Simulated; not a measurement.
# Charge states of Cl_P in GaP

Cl on a P site (Cl_P) in GaP (F4̄3m), in a supercell of 54 atoms, by r²SCAN. Formation energies are given with chemical potentials of the pure elements. For P that is the P-rich limit. Other conditions shift all charge states alike, by an amount that depends on the compounds of Cl too. The solid line is the lowest formation energy, dotted lines continue each charge state, and the slope is the charge.

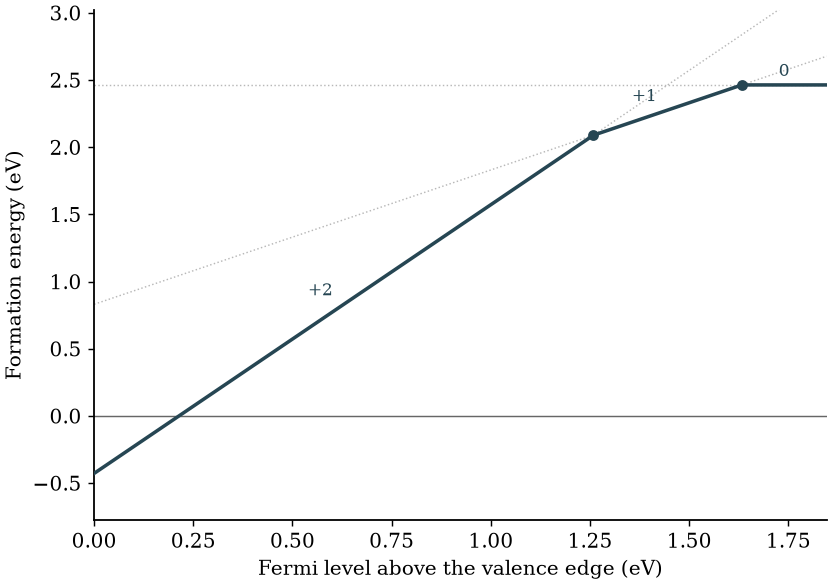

## Exercises

1. Which charge state is the lowest with the Fermi level 0.4 eV above the valence edge, and what does the defect cost there?
2. Where is the level ε(+2/+1)?
3. Does it act as a donor or an acceptor when the Fermi level is in the middle of the gap?

## Answers

1. +2, at 0.37 eV.
2. 1.26 eV above the valence edge, which is 0.59 eV below the conduction edge.
3. As a donor: it is positively charged.

Where a line runs below zero the crystal would take up the defect until the Fermi level has moved. Charge states from +2 to −1 were run. In charge state −1 carriers would sit in a band of the host, so it is left out. The corrections for finite cell size reach 0.57 eV. The gap is 1.85 eV in r²SCAN, as a rule still less than the measured one. Cl is taken from the pure element. If one of its compounds is more stable under these conditions, the defect costs more, by the same amount in every charge state.

Unless a measurement is named, the values are calculated.

Measured cost of this study's runs, whether or not they are used above, on shared hosts:

| run | level | formula | atoms | charge | k-mesh | cutoff | hardware | runs | wall time |
| --- | --- | --- | --- | --- | --- | --- | --- | --- | --- |
| cell relaxation | r2SCAN | GaP | 2 | 0 | 9×9×9 | 500 eV | 1 × NVIDIA GB200 (shared by up to 2 runs) with 32 threads of Arm Neoverse V2 | 1 | 1.9 s |
| SCF | r2SCAN | GaP | 2 | 0 | 9×9×9 | 500 eV | 1 × NVIDIA GB200 (shared by up to 2 runs) with 32 threads of Arm Neoverse V2 | 1 | 2.1 s |
| SCF | r2SCAN | GaP | 54 | 0 | 1×1×1 | 500 eV | 1 × NVIDIA GB200 (shared by up to 2 runs) with 32 threads of Arm Neoverse V2 | 2 | 1.5 to 1.7 s each |
| relaxation of atoms | r2SCAN, spin-polarised | Ga27P26Cl | 54 | -1 | 2×2×2 | 500 eV | 1 × NVIDIA GB200 (shared by up to 2 runs) with 32 threads of Arm Neoverse V2 | 1 | 30 s |
| relaxation of atoms | r2SCAN | Ga27P26Cl | 54 | 0 | 2×2×2 | 500 eV | 1 × NVIDIA GB200 (shared by up to 2 runs) with 32 threads of Arm Neoverse V2 | 1 | 12 s |
| relaxation of atoms | r2SCAN, spin-polarised | Ga27P26Cl | 54 | +1 | 2×2×2 | 500 eV | 1 × NVIDIA GB200 (shared by up to 2 runs) with 32 threads of Arm Neoverse V2 | 1 | 21 s |
| relaxation of atoms | r2SCAN | Ga27P26Cl | 54 | +2 | 2×2×2 | 500 eV | 1 × NVIDIA GB200 (shared by up to 2 runs) with 32 threads of Arm Neoverse V2 | 1 | 8.2 s |
| relaxation of atoms | r2SCAN | GaP | 2 | 0 | 6×6×6 | 500 eV | 1 × NVIDIA GB200 (shared by up to 2 runs) with 32 threads of Arm Neoverse V2 | 1 | 3 s |
| SCF and fields at the nuclei, from a saved state | r2SCAN, spin-polarised | Ga27P26Cl | 54 | -1 | 2×2×2 | 500 eV | 1 × NVIDIA GB200 (shared by up to 2 runs) with 32 threads of Arm Neoverse V2 | 1 | 7.7 s |
| SCF, from a saved state | r2SCAN | Ga27P26Cl | 54 | 0 | 2×2×2 | 500 eV | 1 × NVIDIA GB200 (shared by up to 2 runs) with 32 threads of Arm Neoverse V2 | 1 | 2.8 s |
| SCF and fields at the nuclei, from a saved state | r2SCAN, spin-polarised | Ga27P26Cl | 54 | +1 | 2×2×2 | 500 eV | 1 × NVIDIA GB200 (shared by up to 2 runs) with 32 threads of Arm Neoverse V2 | 1 | 7.1 s |
| SCF, from a saved state | r2SCAN | Ga27P26Cl | 54 | +2 | 2×2×2 | 500 eV | 1 × NVIDIA GB200 (shared by up to 2 runs) with 32 threads of Arm Neoverse V2 | 1 | 3.4 s |
| SCF and bands | r2SCAN | GaP | 2 | 0 | 6×6×6 | 500 eV | 1 × NVIDIA GB200 (shared by up to 2 runs) with 32 threads of Arm Neoverse V2 | 1 | 2 s |
| place-levels (post-processing) | r2SCAN | Ga27P26Cl | 54 | 0 | – | – | 32 threads of Arm Neoverse V2 | 1 | 0.2 s |

Each time is that of one step. Some steps read the files of earlier runs, which need not all be listed here.
